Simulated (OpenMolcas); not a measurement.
**Multiconfigurational calculation, with input and output: V⁴⁺**

V⁴⁺, among 4 point charges of −1.5 e at 1.97 Å, tetrahedron (Td), whose field is part of the energies. Computed at this level: state-averaged SS-CASPT2, IPEA shift 0.25, imaginary shift 0.1 hartree, closed shells 3s 3p correlated, active space 1 electron in the shell 3d, basis ANO-RCC-VDZP, DKH2 scalar Hamiltonian, spin-orbit coupling by RASSI with atomic mean-field integrals (OpenMolcas).

### Input
```
&GATEWAY
Coord
1

V 0.0 0.0 0.0
Basis=ANO-RCC-VDZP
Group=NoSym
NoMove
AngMom=0.0 0.0 0.0
AMFI
XField
4 Angstrom 0
1.137380 1.137380 1.137380 -1.500000
1.137380 -1.137380 -1.137380 -1.500000
-1.137380 1.137380 -1.137380 -1.500000
-1.137380 -1.137380 1.137380 -1.500000
&SEWARD
&RASSCF
FileOrb=start.orb
Symmetry=1
Spin=2
nActEl=1 0 0
Inactive=9
Ras2=5
CIRoot=5 5 1
SDav=5
CIMx=300
Iter=120 100
PrWF=0.3
OrbListing=Nothing
MaxOrb=0
>>> COPY $Project.JobIph JOB001
&RASSI
NrOfJobIphs=1 5
1 2 3 4 5
IphNames
JOB001
EJob
SpinOrbit
DIPRint=1.0
SOCoupling=1000.0
Subsets=2
Property=9
'ANGMOM' 1 'ANGMOM' 2 'ANGMOM' 3 'MLTPL  1' 1 'MLTPL  1' 2 'MLTPL  1' 3
'AMFI' 1 'AMFI' 2 'AMFI' 3
SOProperty=3
'ANGMOM' 1 'ANGMOM' 2 'ANGMOM' 3
>>> COPY JOB001 $Project.JobIph
&CASPT2
Multistate=5 1 2 3 4 5
NoMult
Frozen=5
IPEA=0.25
Imaginary=0.1
MaxIter=60
WThr=0.0 0.3 0.05
PrWF=0.5
NoMix
```

The file start.orb holds starting orbitals from an earlier step. A driver script formed the levels outside the program, from RASSI's spin-orbit matrix and the CASPT2 energies (for multi-state variants, the effective Hamiltonian), averaged over the components of each term or state. The log and the time are those of the CASPT2 step.

Hardware: 1 thread of Intel Xeon (Sapphire Rapids), 64 GiB of memory available, shared host.

Run as:
```bash
OMP_NUM_THREADS=1 MOLCAS_MEM=1689 MOLCAS_PROJECT=a pymolcas a.inp > a.log  # once for each step of the input, in one work folder
```

### Output (extracts)
```
--- CASPT2 ---
Orbital specifications:
      -----------------------

      Symmetry species                           1
                                                 a
      Frozen orbitals                            5
      Inactive orbitals                          4
      Active orbitals                            5
      Secondary orbitals                        20
      Deleted orbitals                           0
      Number of basis functions                 34
Type of calculation                        SS-CASPT2
      Fock operator                              state-specific
      IPEA shift                                 0.25
      Real shift                                 0.00
      Imaginary shift                            0.10
      The input orbitals will be transformed to quasi-canonical
Reference energy:        -951.1377751366
      E2 (Non-variational):      -0.1932111031
      Shift correction:          -0.0000665967
      E2 (Variational):          -0.1932776998
      Total energy:            -951.3310528364
      Residual norm:              0.0000002560
      Reference weight:           0.96633
      Contributions to the CASPT2 correlation energy
      Active & Virtual Only:         -0.0000000001
      One Inactive Excited:          -0.0365485962
      Two Inactive Excited:          -0.1566625068
Reference energy:        -951.1377751366
      E2 (Non-variational):      -0.1932859192
      Shift correction:          -0.0000667481
      E2 (Variational):          -0.1933526673
      Total energy:            -951.3311278039
      Residual norm:              0.0000002591
      Reference weight:           0.96630
      Contributions to the CASPT2 correlation energy
      Active & Virtual Only:         -0.0000000001
      One Inactive Excited:          -0.0366258370
      Two Inactive Excited:          -0.1566600821
::    CASPT2 Root  1     Total energy:   -951.33105284
::    CASPT2 Root  2     Total energy:   -951.33112780
::    CASPT2 Root  3     Total energy:   -951.32509576
::    CASPT2 Root  4     Total energy:   -951.32464834
::    CASPT2 Root  5     Total energy:   -951.32509573
```

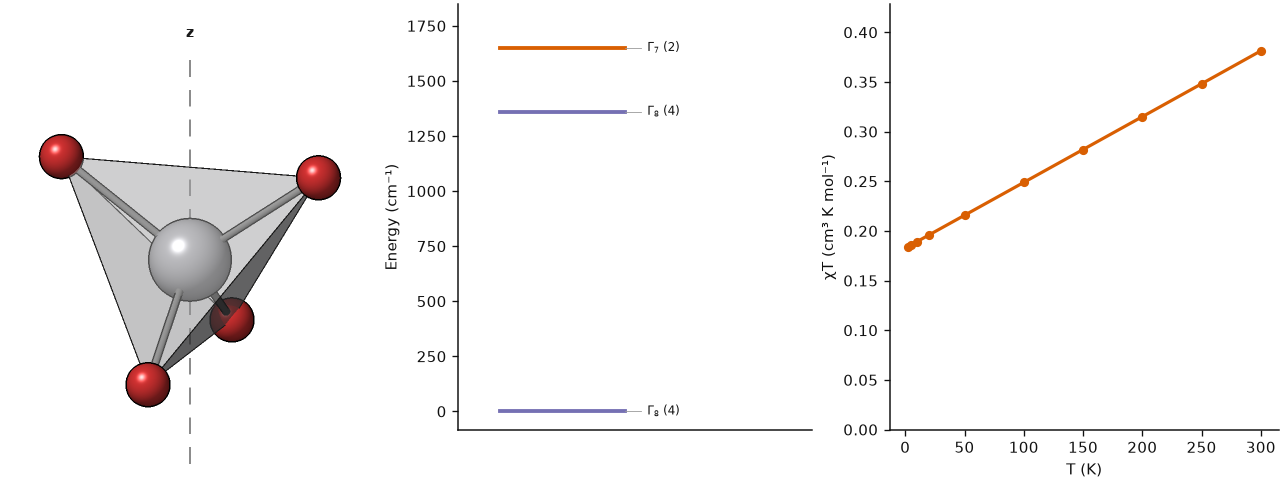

**Figure 1.** V⁴⁺ (3d) among 4 point charges of −1.5 e at 1.97 Å, arranged as: tetrahedron (Td), with its levels and susceptibility. Labels give the representation in O, Td, D4 or D3 as the site allows (double group for half-integer spin) where it could be assigned and, in brackets, the degeneracy; spin-free states, where drawn, share the zero of the spin-orbit levels. Powder susceptibility by Van Vleck's formula. The ground level is Γ₈, 4-fold degenerate, 100 % from states of spin multiplicity 2. The next level lies at 1,360 cm⁻¹ (Γ₈). χT is 0.184 cm³ K mol⁻¹ at 2 K and 0.381 at 300 K, an effective moment of 1.75 μB.

### Results in brief

- outcome: converged
- energy of the lowest spin-free term: −951.33109 hartree
- energy of the lowest spin-orbit level: −951.33139 hartree
- CASPT2 correlation energy: −0.1933 hartree
- largest spread among components of a term: 98.2 cm⁻¹
- lowest reference weight: 0.966
- wall time: 0.52 s

### Remarks

The components of ²T2, which symmetry makes degenerate, are split by 98 cm⁻¹ in CASPT2. This is an artefact; the levels of such states rest on averages and are uncertain by about as much. To bear in mind: point charges lack covalency, field too small at true ligand charges.
